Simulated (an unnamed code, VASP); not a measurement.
**Cross-check of LaCo2P2 between VASP and the unnamed code**

Wanted: the spread between two codes on one cell, functional and k mesh.

Calculated with the unnamed code; plane waves, with VASP 6.6.1 beside it; single point at LDA, single point at PBE and single point at PBEsol.

### 1. Starting point

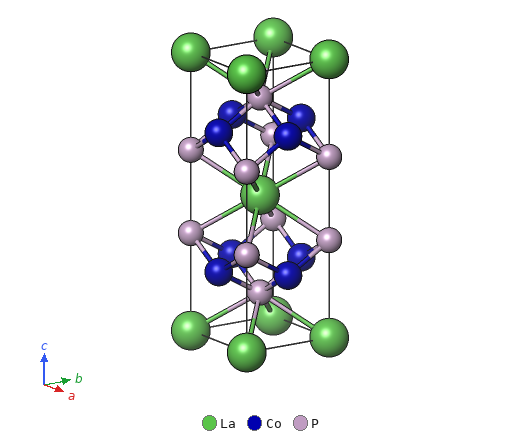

Start, viewed from a free direction; lanthanum green, cobalt blue, phosphorus pink. This picture shows the conventional cell, with its axes. Some periodic images of atoms are drawn too.

Coordinates:

```cif
data_structure
_symmetry_space_group_name_H-M 'P 1'
_symmetry_Int_Tables_number 1
_cell_length_a 6.1277
_cell_length_b 6.1277
_cell_length_c 6.1277
_cell_angle_alpha 143.870
_cell_angle_beta 143.870
_cell_angle_gamma 52.022
_cell_volume 79.54
loop_
_atom_site_label
_atom_site_type_symbol
_atom_site_fract_x
_atom_site_fract_y
_atom_site_fract_z
_atom_site_occupancy
La1 La 0.00000 0.00000 0.00000 1
Co2 Co 0.25000 0.75000 0.50000 1
Co3 Co 0.75000 0.25000 0.50000 1
P4 P 0.64965 0.64965 0.00000 1
P5 P 0.35035 0.35035 0.00000 1
```

### 2. The unnamed code: single point, LDA

The unnamed code runs on its default PAW (the set named soft_2) files.

A single point gives forces, pressure and levels at one fixed geometry, so differences don't come from the geometry; what else differs is listed under the comparison.

File input.yaml:

```yaml
crystal:
  lattice:
    - [-1.9001893235, 1.9001893235, 5.5070500327]
    - [1.9001893235, -1.9001893235, 5.5070500327]
    - [1.9001893235, 1.9001893235, -5.5070500327]
  atoms:
    - { symbol: La, position: [0.0, 0.0, 0.0] }
    - { symbol: Co, position: [0.25, 0.75, 0.5], spin: 2.4 }
    - { symbol: Co, position: [0.75, 0.25, 0.5], spin: 2.4 }
    - { symbol: P, position: [0.64965091, 0.64965091, 0.0] }
    - { symbol: P, position: [0.35034909, 0.35034909, 0.0] }
hamiltonian:
  xc: lda
  pseudopotentials: { kind: paw }
magnetization:
  spin_polarized: true
kpoints:
  mp_grid: { grid: [12, 12, 12] }
scf:
  occupations: { method: methfessel_paxton, width: 0.15 }
  n_extra_bands: 9
output:
  forces: true
  stress: true
  eigenvalues: true
```

Started as:

```sh
dft run input.yaml --threads 2 --pin off --max-ram 4608MiB --backend cpu --events-out ev --progress --plain --runs-dir out
```

Numbers of over 12 decimals in the logs are rounded to 6 here.

What it wrote:

```text
basis.fft_grid_basis auto: the FFT boxes are laid along the combinations [[1, 0, 1], [0, 1, 1], [0, 0, 1]] of the cell's own vectors, 3.800, 3.800 and 6.128 Å long. The dense box has 27×27×45 points. Along the cell's own vectors, as sized, it would have 45×45×45, 2.78 times as many. Of the 16 symmetry operations that the crystal satisfies within crystal.symmetry.tolerance (time reversal apart; of a slab, those that k [...]
scf.n_extra_bands = 9 over 28 filled bands (N_el = 55.0): the run solves 37 bands
Engine: dft, aarch64-unknown-linux-gnu
Pseudopotentials: kind: paw
Pseudopotential: La, paw, valence charge 11, recommended cutoff 420 eV (normal), La.paw
Pseudopotential: Co, paw, valence charge 17, recommended cutoff 420 eV (normal), Co.paw
Pseudopotential: P, paw, valence charge 5, recommended cutoff 420 eV (normal), P.paw
Functional definition: SPW92
  exchange = slater_x
  correlation = pw_c
Crystal: 5 atoms, lattice volume = 79.538 Å³
Basis set: ecut = 420 eV, 1567 PW (Γ), FFT grids on a1+a3, a2+a3, a3
Bands: 37, of which v1, the nominal top of the filled ones, is band 28 counted from 1 (27 counted from 0)
Symmetry: 16 space group operations
Space group: I4/mmm (ITA 139), of the structure as read, at distance tolerance 4.3e-5 Å
Magnetic group: BNS 139.531 (UNI 1191), of the structure as read, at distance tolerance 4.3e-5 Å
k-points: 163 of 1728
Non-local potential: La, projectors of the file, l = 0: 3, l = 1: 2, l = 2: 2, l = 3: 3
Non-local potential: Co, projectors of the file, l = 0: 3, l = 1: 2, l = 2: 3, l = 3: 1
Non-local potential: P, projectors of the file, l = 0: 2, l = 1: 2, l = 2: 2
PAW form: soft (Blöchl's): semilocal exchange-correlation on the pseudo side does not see the compensation charge
PAW frozen core: La, regenerated for the run's functional, and the local potential with it (the file was generated under x = pbe(κ = 0.804, μ = 0.219515), c = pbe(β = 0.066725))
PAW frozen core: Co, regenerated for the run's functional, and the local potential with it (the file was generated under x = pbe(κ = 0.804, μ = 0.219515), c = pbe(β = 0.066725))
PAW frozen core: P, regenerated for the run's functional, and the local potential with it (the file was generated under x = pbe(κ = 0.804, μ = 0.219515), c = pbe(β = 0.066725))
PAW one-centre angular grid: La, 590 points (default); XC on 64 Gauss nodes
PAW one-centre angular grid: Co, 590 points (default); XC on 64 Gauss nodes
PAW one-centre angular grid: P, 110 points (default); XC on 64 Gauss nodes
Initial density: superposition of atomic densities (chi_scale 0.1, normalization cell, long waves kept (reshape's long-wave potential 0.01 eV rms))
Starting moments: Σ|m| = 4.8 μB on 2 of 5 sites
Initial wavefunctions: pseudopotential atomic-orbital guess
Functional: x = slater, c = lda
SCF iter   1: F=—  HF=-17665.263139 eV  |F-HF|=—  |Δ(HF+E_count)|=         —  Δρ=2.48e-1 (↑2.48e-1 ↓4.02e-2)  dr2=4.33e1  dr2_m=1.23e1  M=0.526 μB ∫|m|=1.579 μB  β_m=0.30  ethr=3.10e-3  ⟨swp⟩=5.1  Hψ=46453  notcnv=0
Mixer restart at iter 1: flushing history
preconditioner: auto → Kerker (q_TF=auto, 2.566 Å⁻¹)  [metal: Δε(μ)=0.002 eV  Ē_g=7.236 eV  σ=0.150 eV  W_gap=0.01  n_scr=24 (ndim 8)  ℏωp=25.3 eV  f_vac=0.000  D(μ)=4.33/eV (n_scr^D=32)]
spin=Collinear: Kerker preconditioning applied to the charge; magnetization (m = ρ↑ − ρ↓) channel mixes plain (no charge-response kernel on spin).
SCF iter   2: F=—  HF=-17654.398384 eV  |F-HF|=—  |Δ(HF+E_count)|=    1.09e1  Δρ=1.01e-1 (↑6.89e-2 ↓1.01e-1)  dr2=9.39e-1  dr2_m=5.08e0  M=1.090 μB ∫|m|=1.396 μB  β_m=0.34  ethr=3.10e-3  ⟨swp⟩=3.9  Hψ=32998  notcnv=0  defer=325
SCF iter   3: F=—  HF=-17656.387964 eV  |F-HF|=—  |Δ(HF+E_count)|=    1.99e0  Δρ=6.80e-2 (↑5.45e-2 ↓6.80e-2)  dr2=2.92e-1  dr2_m=2.68e0  M=0.978 μB ∫|m|=1.245 μB  β_m=0.58  ethr=1.71e-3  ⟨swp⟩=2.0  Hψ=21018  notcnv=0  defer=1006
SCF iter   4: F=—  HF=-17658.892419 eV  |F-HF|=—  |Δ(HF+E_count)|=    2.50e0  Δρ=3.48e-2 (↑1.96e-2 ↓3.48e-2)  dr2=2.17e0  dr2_m=4.46e-2  M=1.002 μB ∫|m|=1.076 μB  β_m=0.66  ethr=5.30e-4  ⟨swp⟩=3.3  Hψ=24612  notcnv=0  defer=1012
SCF iter   5: F=—  HF=-17659.140224 eV  |F-HF|=—  |Δ(HF+E_count)|=   2.48e-1  Δρ=4.45e-3 (↑4.45e-3 ↓4.35e-3)  dr2=1.41e-1  dr2_m=3.00e-3  M=0.918 μB ∫|m|=0.989 μB  β_m=0.66  ethr=5.30e-4  ⟨swp⟩=2.4  Hψ=25411  notcnv=0  defer=990
SCF iter   6: F=—  HF=-17659.111976 eV  |F-HF|=—  |Δ(HF+E_count)|=   2.82e-2  Δρ=5.37e-3 (↑5.37e-3 ↓3.06e-3)  dr2=3.37e-2  dr2_m=1.31e-3  M=0.908 μB ∫|m|=0.979 μB  β_m=0.83  ethr=2.57e-4  ⟨swp⟩=2.3  Hψ=17646  notcnv=0  defer=892
SCF iter   7: F=—  HF=-17659.120529 eV  |F-HF|=—  |Δ(HF+E_count)|=   8.55e-3  Δρ=6.95e-4 (↑6.95e-4 ↓6.49e-4)  dr2=1.02e-3  dr2_m=7.89e-5  M=0.904 μB ∫|m|=0.971 μB  β_m=0.88  ethr=6.13e-5  ⟨swp⟩=2.0  Hψ=23316  notcnv=0  defer=879
SCF iter   8: F=—  HF=-17659.120376 eV  |F-HF|=—  |Δ(HF+E_count)|=   1.53e-4  Δρ=3.16e-4 (↑2.90e-4 ↓3.16e-4)  dr2=2.60e-4  dr2_m=6.14e-6  M=0.904 μB ∫|m|=0.969 μB  β_m=0.94  ethr=1.86e-6  ⟨swp⟩=2.0  Hψ=22589  notcnv=0  defer=875
SCF iter   9: F=—  HF=-17659.120286 eV  |F-HF|=—  |Δ(HF+E_count)|=   9.04e-5  Δρ=1.38e-4 (↑9.45e-5 ↓1.38e-4)  dr2=5.00e-5  dr2_m=5.00e-7  M=0.904 μB ∫|m|=0.969 μB  β_m=0.97  ethr=4.73e-7  ⟨swp⟩=2.0  Hψ=18800  notcnv=0  defer=875
SCF iter  10: F=—  HF=-17659.099893 eV  |F-HF|=—  |Δ(HF+E_count)|=         —  Δρ=1.23e-3 (↑9.00e-4 ↓1.23e-3)  dr2=7.21e-5  dr2_m=8.22e-4  M=0.923 μB ∫|m|=0.990 μB  β_m=0.97  ethr=9.09e-8  ⟨swp⟩=2.0  Hψ=17041  notcnv=0  defer=875
Mixer restart at iter 10: flushing history
iteration 10: the input's own smearing fills from here on; a Gaussian of 0.15 eV has filled iterations ahead of it
SCF iter  11: F=—  HF=-17659.100146 eV  |F-HF|=—  |Δ(HF+E_count)|=   2.54e-4  S|Δr|=    0.00e0  Δρ=1.12e-3 (↑1.12e-3 ↓1.74e-4)  dr2=6.09e-4  dr2_m=2.83e-4  M=0.935 μB ∫|m|=1.004 μB  β_m=0.99  ethr=9.09e-8  ⟨swp⟩=2.0  Hψ=20339  notcnv=0  defer=875
SCF iter  12: F=—  HF=-17659.100833 eV  |F-HF|=—  |Δ(HF+E_count)|=   6.87e-4  S|Δr|=    0.00e0  Δρ=2.15e-3 (↑1.49e-3 ↓2.15e-3)  dr2=8.05e-3  dr2_m=8.31e-5  M=0.936 μB ∫|m|=1.010 μB  β_m=0.38  ethr=9.09e-8  ⟨swp⟩=3.0  Hψ=24083  notcnv=0  defer=871  recentre
SCF iter  13: F=—  HF=-17659.100151 eV  |F-HF|=—  |Δ(HF+E_count)|=   6.83e-4  S|Δr|=    0.00e0  Δρ=3.82e-4 (↑3.82e-4 ↓2.46e-4)  dr2=1.20e-5  dr2_m=7.17e-5  M=0.941 μB ∫|m|=1.013 μB  β_m=0.71  ethr=9.09e-8  ⟨swp⟩=3.0  Hψ=24536  notcnv=0  defer=850
SCF iter  14: F=—  HF=-17659.100165 eV  |F-HF|=—  |Δ(HF+E_count)|=   1.47e-5  S|Δr|=    0.00e0  Δρ=3.20e-5 (↑1.33e-5 ↓3.20e-5)  dr2=3.40e-7  dr2_m=3.49e-7  M=0.947 μB ∫|m|=1.022 μB  β_m=0.73  ethr=2.19e-8  ⟨swp⟩=2.0  Hψ=20301  notcnv=0  defer=828
SCF iter  15: F=—  HF=-17659.100165 eV  |F-HF|=—  |Δ(HF+E_count)|=   1.46e-7  S|Δr|=    0.00e0  Δρ=6.10e-6 (↑2.70e-6 ↓6.10e-6)  dr2=2.96e-8  dr2_m=5.25e-9  M=0.947 μB ∫|m|=1.022 μB  β_m=0.87  ethr=1.82e-10  ⟨swp⟩=12.1  Hψ=57462  notcnv=0
SCF iter  16: F=-17659.100165 eV  HF=-17659.100165 eV  |F-HF|=5.04e-9  |Δ(HF+E_count)|=   1.86e-9  S|Δr|=    0.00e0  Δρ=1.73e-6 (↑1.73e-6 ↓1.52e-6)  dr2=6.41e-9  dr2_m=1.08e-10  M=0.947 μB ∫|m|=1.022 μB  ethr=5.37e-11  ⟨swp⟩=3.8  Hψ=31740  notcnv=0
SCF 1 converged in 16 iterations: F = -17659.100165 eV  dr2 = 6.41e-9
  greatest PAW one-centre occupation: 1.002 electrons in one spin orbital (limit 2), on the Co atom at site 2 (counted from 0), in its partial waves of l = 1
this state was not tested for a lower state beside it, because cold or Methfessel-Paxton smearing, or corrected tetrahedra, fill the levels in a way that the test cannot read (fill_not_monotonic; see scf.lower_state_search)
SCF converged after 16 iterations
Magnetization: 0.9470 μB (27.9735 up, 27.0265 down)
Absolute magnetization: 1.0232 μB (∫|ρ↑−ρ↓|, with the PAW one-centre terms)
Spin contamination: 0.0193 ħ² per cell (⟨S²⟩ above its minimum at these occupations)
Per-site moments (μB) at R_I (Å): [(0.00626612, 1.300405), (0.457227, 0.906779), (0.457227, 0.906779), (0.00465052, 0.906779), (0.00465052, 0.906779)]
Free energy (F): -17659.100165 eV
Harris-Foulkes:  -17659.100165 eV  (|F-HF|=5.04e-9)
Internal energy: -17659.103495 eV  (E = F + TS)
E sigma→0 (E₀):  -17659.100998 eV
Entropy (-TS):   0.003329 eV (0.666 meV/atom)
Fermi energy:    14.091031 eV
--- Per-component energies (eV) ---
  E_band       = -582.761485
  E_kinetic    = 1254.133357
  E_local      = -9161.780041  (includes V_loc(G=0)·N_el)
  E_nonlocal   = 1092.045556
  E_hartree    = 3993.854355
  E_xc         = -581.184889
  E_vxc        = -685.295786  (∫ρ·V_xc dr)
  E_paw        = -9233.226926  (= ΣΔE_a)
  E_vpaw       = -1069.580511  (= ΣTr[D̂ρ^β])
  E_aug_tail   = 0.000094  (compensation charges beyond the density's cutoff)
  E_ewald      = -5024.338922
  E_core_change = 1.393921  (= ΣΔE_core)
  E_smearing   = 0.003329  (= −TS)
  E_closure    = 0.000000  (closes the sum)
  Σ components = -17659.100165   (vs F -17659.100165, Δ=0.00e0)
--- Forces (eV/Å), atoms counted from 1 ---
  atom   1  La     0.00000000     0.00000000     0.00000000
  atom   2  Co     0.00000000     0.00000000     0.00000000
  atom   3  Co     0.00000000     0.00000000     0.00000000
  atom   4  P     -0.00000000    -0.00000000    -0.04918731
  atom   5  P      0.00000000    -0.00000000     0.04918731
  max |Σ_I F_I| component: 1.39e-17 eV/Å
--- Stress (GPa, compression-positive) ---
       -8.408259       0.000000       0.000000
        0.000000      -8.408259       0.000000
        0.000000       0.000000      -5.151996
  P = ⅓ Tr σ = -7.3228 GPa (-73.228 kbar)
--- Band table (eV; the first three rows and the last of 326) ---
  k-point 0 ↑: bands = [... 24 lower, 12.9590, 12.9590, 13.3515, 13.3705, 15.5411, 15.5411, 15.9288, 16.0586, ... 5 higher]
  k-point 1 ↑: bands = [... 24 lower, 12.8093, 12.8626, 13.4479, 13.5037, 15.1077, 15.6267, 16.0444, 16.1064, ... 5 higher]
  k-point 2 ↑: bands = [... 24 lower, 12.5940, 12.6314, 13.6445, 13.6635, 14.4252, 15.8258, 16.0928, 16.2465, ... 5 higher]
  k-point 162 ↓: bands = [... 24 lower, 13.5593, 13.5593, 14.1219, 14.2935, 14.5947, 15.7234, 16.1368, 16.1368, ... 5 higher]
```

It took 1.8 min on 2 threads of Arm Neoverse N1, shared host; peak memory 0.87 GiB; 3.6 min of CPU time.

The run ends at a pressure of -7.32 GPa, with forces up to 0.049 eV/Å.

(Part 1 of 3 ends here.)

[Lines on the potential files, build, host, timing and source positions are cut from VASP's logs without a mark.]

[Logs are printed without paths, hosts, clocks, repeated set-up lines and the standing remarks that a program may print on its own settings, such as how far it seeks lower states.]

[Hosts, paths, dates, database ids (printed as entryN), source tags and the programs' standing remarks are cut or masked in the printed files.]
